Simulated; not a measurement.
# C2H5Ge radical: single points with varied inputs

How do the results and run time of C2H5Ge radical respond when the settings are drawn wide?

Program: an electronic-structure code, Gaussian basis. Level of theory: the settings change from run to run. These are calculated values, not measurements.

## 1. The relaxed structure

The geometry comes from an earlier relaxation with PBE0-D4 in a triple-zeta def2 set; it is a stationary point, not always the lowest conformer.

SMILES `C=[CH][GeH2]`, 8 atoms, charge 0, spin multiplicity 2.

Atoms are counted from 1 here; the program's logs count them from 0.

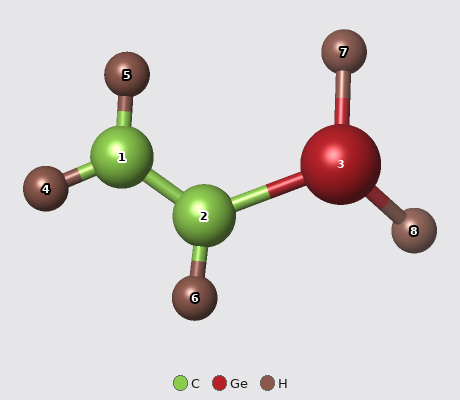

The geometry (carbon green, germanium red, hydrogen brown); atoms are numbered from 1 in the order of the file.

Coordinates:

```xyz
8
charge 0, multiplicity 2
C    -0.56237    1.10414   -0.57168
C    -0.57546    0.04587    0.24068
Ge    0.99780   -0.93621    0.73677
H    -1.46686    1.66075   -0.80016
H     0.34895    1.45317   -1.04877
H    -1.51454   -0.25079    0.70239
H     2.14616   -0.69759   -0.26405
H     0.71842   -2.43654    0.94890
```

## 2. PBE-QIDH/aug-cc-pVTZ

This run has atoms shaken by 0.03 Å.

File in.yaml:

```yaml
crystal:
  periodic: [false, false, false]
  atoms:
    - {symbol: C, position_ang: [-0.547612, 1.144099, -0.561935]}
    - {symbol: C, position_ang: [-0.563976, 0.038490, 0.238021]}
    - {symbol: Ge, position_ang: [1.042191, -0.930233, 0.744101]}
    - {symbol: H, position_ang: [-1.444923, 1.697720, -0.768086]}
    - {symbol: H, position_ang: [0.359087, 1.433921, -1.022422]}
    - {symbol: H, position_ang: [-1.536637, -0.279422, 0.691249]}
    - {symbol: H, position_ang: [2.145141, -0.697997, -0.304168]}
    - {symbol: H, position_ang: [0.727094, -2.420095, 0.939218]}
basis:
  gaussian: {orbitals: aug-cc-pVTZ}
magnetization: {spin_polarized: true, initial_magnetization: 1}
hamiltonian: {xc: {name: PBE-QIDH}}
```

Started as:

```
$ dft run in.yaml --threads 4 --pin off --events-out ev --progress --plain --max-ram 10444MiB
```

What it wrote:

```text
Functional definition: PBE-QIDH
  name "PBE-QIDH"
  cite "Brémond, Sancho-García, Pérez-Jiménez & Adamo, J. Chem. Phys. 141, 031101 (2014) doi:10.1063/1.4890314"
  cite "Perdew, Burke & Ernzerhof, Phys. Rev. Lett. 77, 3865 (1996) doi:10.1103/PhysRevLett.77.3865"
  parameter a = 3^(-1/3)
  parameter c = 1/3
  exchange = (1 - a)*pbe_x + a*exact_x
  correlation = (1 - c)*pbe_c + c*(mp2_os + mp2_ss)
1530 factors; integrals over basis functions are off by at most 1.0e-3 eV
mean field evaluation 1: about -58642.4873 eV, gradient 3.1e1 eV
mean field evaluation 2: about -58642.5305 eV, gradient 3.1e1 eV
mean field evaluation 4: about -58648.2598 eV, gradient 3.0e0 eV
mean field evaluation 8: about -58648.4717 eV, gradient 6.9e-1 eV
mean field evaluation 16: about -58648.4895 eV, gradient 1.7e-2 eV
mean field evaluation 32: about -58648.4895 eV, gradient 2.6e-6 eV
mean field -58648.48948592 eV, -2155.2922352334 hartree, gradient 2.6e-6 eV, S^2 0.808171; 2 other end points of the search recorded, 0 dependent functions left out
11 core orbitals not correlated: weight in the atoms' cores, before any rotation towards them, 1.000 or more for the frozen orbitals, at most 0.000 for the correlated occupied ones
reference -58648.48950543 eV, -2155.2922359505 hartree; 14, 13 occupied and 241, 242 virtual orbitals, 1530 factors
second order -16.12521521 eV of doubles, -0.00000000 eV of singles
Total energy: -58653.86457717 eV, -2155.4897661935 hartree
```

Run time: 10 s. Hardware: 4 threads of Intel Xeon 6975P-C, shared host; peak memory 1 GiB.

⟨S²⟩ 0.808.

## 3. wPBEh/cc-pVDZ

File in.yaml:

```yaml
crystal:
  periodic: [false, false, false]
  atoms:
    - {symbol: C, position_ang: [-0.562366, 1.104140, -0.571678]}
    - {symbol: C, position_ang: [-0.575458, 0.045870, 0.240681]}
    - {symbol: Ge, position_ang: [0.997796, -0.936213, 0.736775]}
    - {symbol: H, position_ang: [-1.466856, 1.660754, -0.800157]}
    - {symbol: H, position_ang: [0.348949, 1.453166, -1.048769]}
    - {symbol: H, position_ang: [-1.514543, -0.250786, 0.702391]}
    - {symbol: H, position_ang: [2.146158, -0.697594, -0.264046]}
    - {symbol: H, position_ang: [0.718420, -2.436535, 0.948904]}
basis:
  gaussian: {orbitals: cc-pVDZ}
magnetization: {spin_polarized: true, initial_magnetization: 1}
hamiltonian: {xc: {name: wPBEh}}
output: {forces: true}
```

The command is unchanged.

What it wrote, cut to the lines that bear on the results:

```text
Functional definition: wPBEh
  name "wPBEh"
  cite "Heyd, Scuseria & Ernzerhof, J. Chem. Phys. 118, 8207 (2003) doi:10.1063/1.1564060"
  cite "Krukau, Vydrov, Izmaylov & Scuseria, J. Chem. Phys. 125, 224106 (2006) doi:10.1063/1.2404663"
  cite "Heyd & Scuseria, J. Chem. Phys. 120, 7274 (2004) doi:10.1063/1.1668634"
  cite "Ernzerhof & Perdew, J. Chem. Phys. 109, 3313 (1998) doi:10.1063/1.476928"
  cite "Perdew, Burke & Ernzerhof, Phys. Rev. Lett. 77, 3865 (1996) doi:10.1103/PhysRevLett.77.3865"
  parent pbe
[...]
806 factors; integrals over basis functions are off by at most 9.3e-4 eV
73 factors; integrals over basis functions are off by at most 4.9e-7 eV
[...]
mean field -58661.09677374 eV, -2155.7555445156 hartree, gradient 6.8e-5 eV, S^2 0.759841; 0 other end points of the search recorded, 0 dependent functions left out
[...]
reference -58661.09680842 eV, -2155.7555457899 hartree; 25, 24 occupied and 55, 56 virtual orbitals, 806 factors
Total energy: -58661.09680842 eV, -2155.7555457899 hartree
Atom 0 at    -0.562366     1.104140    -0.571678 Å, force     0.009619     0.187911    -0.137239 eV/Å
Atom 1 at    -0.575458     0.045870     0.240681 Å, force     0.166697    -0.291165     0.154795 eV/Å
Atom 2 at     0.997796    -0.936213     0.736775 Å, force     0.043333     0.010682     0.081227 eV/Å
Atom 3 at    -1.466856     1.660754    -0.800157 Å, force    -0.266853     0.160095    -0.065766 eV/Å
Atom 4 at     0.348949     1.453166    -1.048769 Å, force     0.270584     0.101843    -0.138097 eV/Å
Atom 5 at    -1.514543    -0.250786     0.702391 Å, force    -0.269865    -0.098571     0.150473 eV/Å
Atom 6 at     2.146158    -0.697594    -0.264046 Å, force     0.059370     0.009606    -0.054687 eV/Å
Atom 7 at     0.718420    -2.436535     0.948904 Å, force    -0.012886    -0.080402     0.009294 eV/Å
Dipole moment:    -0.106680     0.086926    -0.047181 e Å
```

Run time: 1.3 s. Hardware: 4 threads of Intel Xeon 6975P-C, shared host.

Largest force 0.369 eV/Å, dipole 0.70 D, ⟨S²⟩ 0.760.

## 4. B97/def2-TZVP

Options: finite nuclei, high accuracy, the search for lower states set to off.

in.yaml, as its differences from that of step 3:

```diff
@@ -12,5 +12,6 @@
 basis:
-  gaussian: {orbitals: cc-pVDZ}
+  gaussian: {orbitals: def2-TZVP, nuclear_model: gaussian}
 magnetization: {spin_polarized: true, initial_magnetization: 1}
-hamiltonian: {xc: {name: wPBEh}}
-output: {forces: true}
+hamiltonian: {xc: {name: B97}}
+accuracy: high
+scf: {lower_state_search: off}
```

The command is unchanged.

What it wrote, cut to the lines that bear on the results:

```text
Functional definition: B97
  name "B97"
  cite "Becke, J. Chem. Phys. 107, 8554 (1997) doi:10.1063/1.475007"
[...]
      + integral(e_c_pw_opposite_spin*poly(b97_u_opposite, cos0, cos1, cos2))
[...]
2501 factors; integrals over basis functions are off by at most 4.5e-9 eV
[...]
mean field -58668.85445246 eV, -2156.0406339501 hartree, gradient 9.8e-8 eV, S^2 0.756107; 0 other end points of the search recorded, 0 dependent functions left out
reference -58668.85445484 eV, -2156.0406340376 hartree; 25, 24 occupied and 115, 116 virtual orbitals, 2501 factors
Total energy: -58668.85445484 eV, -2156.0406340376 hartree
Checks for a lower state left out: stability, starts, cluster_reference, orbital_swaps, neighbouring_geometries, increment
```

It took 7.5 s on 4 threads of Intel Xeon 6975P-C, shared host; peak memory 0.66 GiB.

⟨S²⟩ 0.756.

## 5. PBEsol/cc-pVTZ-DK

Set apart from the defaults: coordinates scaled by 1.25, D3(BJ) dispersion.

File in.yaml:

```yaml
crystal:
  periodic: [false, false, false]
  atoms:
    - {symbol: C, position_ang: [-0.702957, 1.380175, -0.714597]}
    - {symbol: C, position_ang: [-0.719322, 0.057337, 0.300852]}
    - {symbol: Ge, position_ang: [1.247244, -1.170267, 0.920969]}
    - {symbol: H, position_ang: [-1.833571, 2.075942, -1.000197]}
    - {symbol: H, position_ang: [0.436186, 1.816458, -1.310962]}
    - {symbol: H, position_ang: [-1.893179, -0.313483, 0.877988]}
    - {symbol: H, position_ang: [2.682697, -0.871992, -0.330058]}
    - {symbol: H, position_ang: [0.898024, -3.045669, 1.186130]}
basis:
  gaussian: {orbitals: cc-pVTZ-DK}
magnetization: {spin_polarized: true, initial_magnetization: 1}
hamiltonian: {xc: {name: PBEsol}, dispersion: d3bj}
output: {forces: true}
```

Launched as before.

What it wrote, cut to the lines that bear on the results:

```text
Functional definition: PBEsol
  name "PBEsol"
  cite "Perdew et al., Phys. Rev. Lett. 100, 136406 (2008) doi:10.1103/PhysRevLett.100.136406"
  cite "Perdew, Burke & Ernzerhof, Phys. Rev. Lett. 77, 3865 (1996) doi:10.1103/PhysRevLett.77.3865"
  parent pbesol
[...]
1003 factors; their error is unknown
[...]
mean field -59197.41284506 eV, -2175.4647966084 hartree, gradient 5.8e-5 eV, S^2 0.756462; 3 other end points of the search recorded, 0 dependent functions left out
[...]
reference -59197.41288864 eV, -2175.4647982100 hartree; 25, 24 occupied and 148, 149 virtual orbitals, 1003 factors
Total energy: -59197.47660000 eV, -2175.4671395593 hartree
Relativity: scalar
Atom 0 at    -0.702957     1.380175    -0.714597 Å, force    -0.008143    -2.456657     1.931043 eV/Å
Atom 1 at    -0.719322     0.057337     0.300852 Å, force    -1.213857     3.368856    -2.508839 eV/Å
Atom 2 at     1.247244    -1.170267     0.920969 Å, force    -0.758757    -0.072626    -1.385178 eV/Å
Atom 3 at    -1.833571     2.075942    -1.000197 Å, force     3.507190    -2.286305     0.969073 eV/Å
Atom 4 at     0.436186     1.816458    -1.310962 Å, force    -3.593427    -1.533648     2.002165 eV/Å
Atom 5 at    -1.893179    -0.313483     0.877988 Å, force     3.524405     1.289635    -1.784969 eV/Å
Atom 6 at     2.682697    -0.871992    -0.330058 Å, force    -1.763696    -0.421508     1.284168 eV/Å
Atom 7 at     0.898024    -3.045669     1.186130 Å, force     0.306286     2.112253    -0.507463 eV/Å
Dipole moment:    -0.038500     0.100897     0.045585 e Å
```

Wall time 1.8 s (4 threads of Intel Xeon 6975P-C, shared host).

Largest force 4.390 eV/Å, dipole 0.56 D, ⟨S²⟩ 0.756.

## 6. r2SCAN0/cc-pVTZ-DK

This run has coordinates scaled by 0.92.

File in.yaml:

```yaml
crystal:
  periodic: [false, false, false]
  atoms:
    - {symbol: C, position_ang: [-0.517377, 1.015809, -0.525944]}
    - {symbol: C, position_ang: [-0.529421, 0.042200, 0.221427]}
    - {symbol: Ge, position_ang: [0.917972, -0.861316, 0.677833]}
    - {symbol: H, position_ang: [-1.349508, 1.527893, -0.736145]}
    - {symbol: H, position_ang: [0.321033, 1.336913, -0.964868]}
    - {symbol: H, position_ang: [-1.393380, -0.230723, 0.646199]}
    - {symbol: H, position_ang: [1.974465, -0.641786, -0.242923]}
    - {symbol: H, position_ang: [0.660946, -2.241613, 0.872992]}
basis:
  gaussian: {orbitals: cc-pVTZ-DK}
magnetization: {spin_polarized: true, initial_magnetization: 1}
hamiltonian: {xc: {name: r2SCAN0}}
```

The command is unchanged.

What it wrote, cut to the lines that bear on the results:

```text
Functional definition: r2SCAN0
  name "r2SCAN0"
  cite "Bursch, Neugebauer, Ehlert & Grimme, J. Chem. Phys. 156, 134105 (2022) doi:10.1063/5.0086040"
  cite "Furness, Kaplan, Ning, Perdew & Sun, J. Phys. Chem. Lett. 11, 8208 (2020) doi:10.1021/acs.jpclett.0c02405"
  cite "Furness, Kaplan, Ning, Perdew & Sun, J. Phys. Chem. Lett. 11, 9248 (2020) doi:10.1021/acs.jpclett.0c03077"
  parent r2scan
[...]
1066 factors; their error is unknown
[...]
mean field -59262.53298533 eV, -2177.8579176232 hartree, gradient 7.6e-5 eV, S^2 0.765605; 0 other end points of the search recorded, 0 dependent functions left out
reference -59262.53299627 eV, -2177.8579180255 hartree; 25, 24 occupied and 148, 149 virtual orbitals, 1066 factors
Total energy: -59262.53299627 eV, -2177.8579180255 hartree
Relativity: scalar
```

Run time: 2.9 s. Hardware: 4 threads of Intel Xeon 6975P-C, shared host; peak memory 0.53 GiB.

⟨S²⟩ 0.766.

(Continued in part 2 of 2.)
